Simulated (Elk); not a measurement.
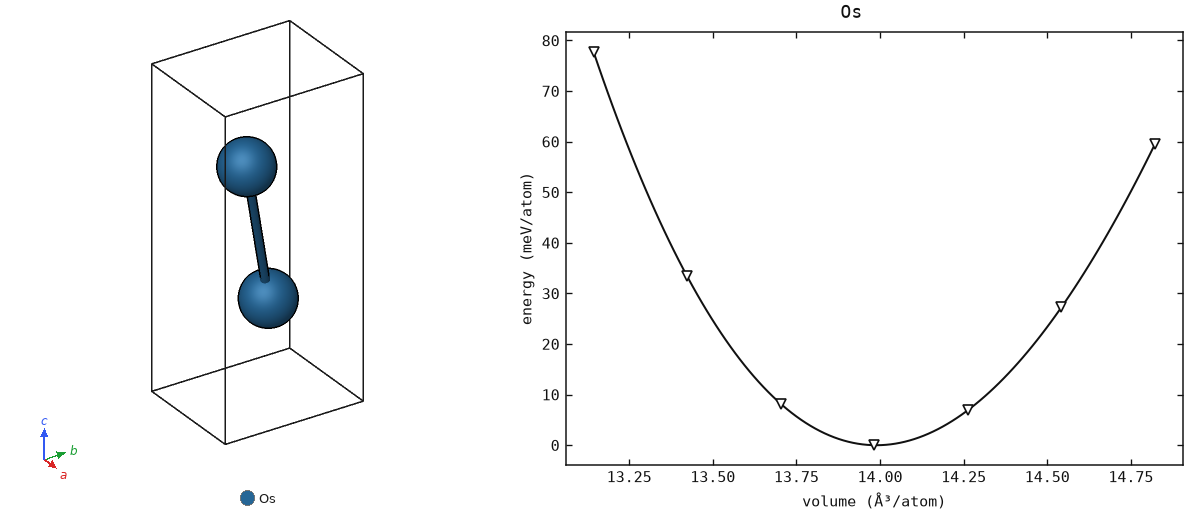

The plot gives the computed energy against volume for Os, space group P6_3/mmc (No. 194). The conventional cell is drawn beside the plot.

Structure:
```xyz
2
Lattice="2.7341 0.0000 0.0000 -1.3671 2.3678 0.0000 0.0000 0.0000 4.3197" Properties=species:S:1:pos:R:3 pbc="T T T"
Os    1.3671    0.7893    3.2398
Os    0.0000    1.5785    1.0799
```

Method: all-electron LAPW DFT, no spin polarisation; energies at scaled volumes of the given cell, shape and fractions fixed, counted from the fit's minimum, third-order Birch-Murnaghan fit (Elk 11.2.3 (patched build)). Level: r2SCAN.

```json
{"setting": "k mesh", "value": "11×11×6"}
{"setting": "occupations", "value": "Fermi–Dirac"}
{"setting": "smearing width", "value": "0.05 eV"}
{"setting": "potentials", "value": "APW+lo converged"}
{"setting": "program settings", "value": "rgkmax 10"}
```

Q: Give the fitted equation-of-state parameters.

A: A third-order Birch–Murnaghan fit gives V0 = 13.99 Å³/atom, B0 = 431 GPa and B′ = 4.9.

Note: meta-GGA through an approximate local potential; shape and atomic fractions are frozen while scaling, which makes layered, chain and framework solids too stiff.

Timing: the r2SCAN equation of state behind this (2 atoms in its input) took 31 min (wall time) on 4 threads of Arm Neoverse V2. Launch command: `OMP_NUM_THREADS=4 elk`. The host was shared, so the time is rough.
